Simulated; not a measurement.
# How the lattice of Ir takes up heat

Iridium (Ir), cubic, space group Fm3̄m (No. 225), with a = 3.867 Å. The phonons behind the curve were computed with PBE by density-functional perturbation theory on 6 × 6 × 6 wavevectors (a plane-wave cutoff of 816 eV and 12 × 12 × 12 k-points).

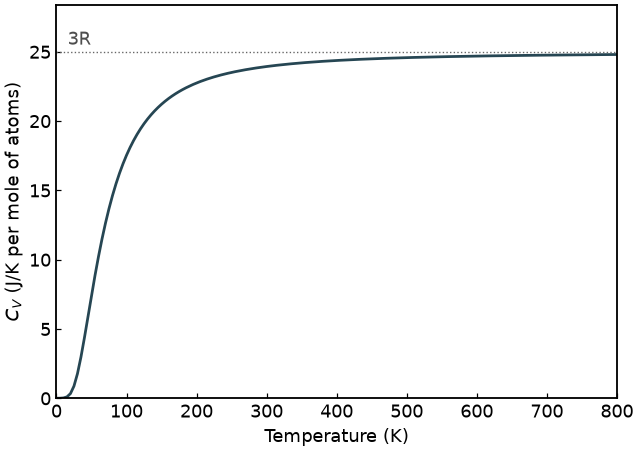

At 300 K the heat capacity is 23.9 J/K per mole of atoms, 96 % of the classical 3R = 24.9. Half of 3R is reached at 69 K and 90 % at 187 K. The highest phonon frequency is 194 cm⁻¹, which corresponds to 278 K: far below that temperature the stiffest modes are hardly excited. The calculation is harmonic and at constant volume, so a measured heat capacity at constant pressure lies somewhat higher at high temperature.

Run time: 2.8 min on 16 threads of Arm Neoverse V1, shared host (DFPT phonons and electron-phonon coupling, PBE, Ir, 1 atom, k-mesh 12×12×12, cutoff 816.3 eV, q-mesh 6×6×6).
